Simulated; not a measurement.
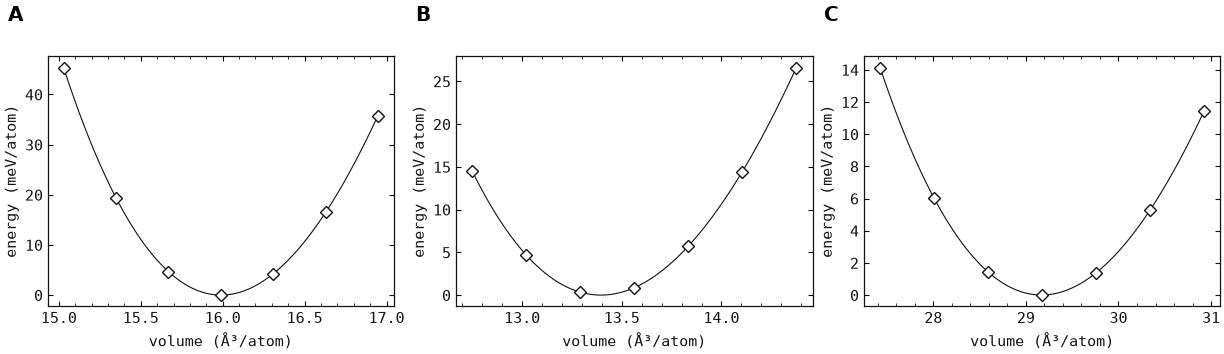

Each panel shows the energy against volume for one of these solids: CsLiCr₂Te₂S₃, R32 (No. 155); NiMoIrPdW, P3m1 (No. 156); NiS, P6_3/mmc (No. 194).

How it was computed, with an electronic-structure code: all-electron LAPW DFT, collinear spins; energies at scaled volumes of the given cell, shape and fractions fixed, counted from the fit's minimum, third-order Birch-Murnaghan fit. Level: PBE, collinear spin.

### Match the panels to the solids.

A is NiMoIrPdW (energy from 0.00 meV/atom to 45.36 meV/atom, V0 15.99 Å³/atom, B0 224 GPa); B is NiS (energy from 0.35 meV/atom to 26.61 meV/atom, V0 13.39 Å³/atom, B0 136 GPa); C is CsLiCr₂Te₂S₃ (energy from 0.00 meV/atom to 14.14 meV/atom, V0 29.17 Å³/atom, B0 38.7 GPa).

For CsLiCr₂Te₂S₃, limits of the calculation: shape and atomic fractions are frozen while scaling, which makes layered, chain and framework solids too stiff.

For NiMoIrPdW, limits of the calculation: the program warns: seeded moment not kept; shape and atomic fractions are frozen while scaling, which makes layered, chain and framework solids too stiff.

For NiS, limits of the calculation: the program warns: seeded moment not kept; shape and atomic fractions are frozen while scaling, which makes layered, chain and framework solids too stiff.

Cost: 3 timed runs behind this (PBE equation of state; inputs of 4 to 9 atoms) needed 3.8 to 11 min of wall time each, on 4 to 8 threads of various AMD EPYC and Intel Xeon processors. The hosts were shared with other jobs. The program was a development build.
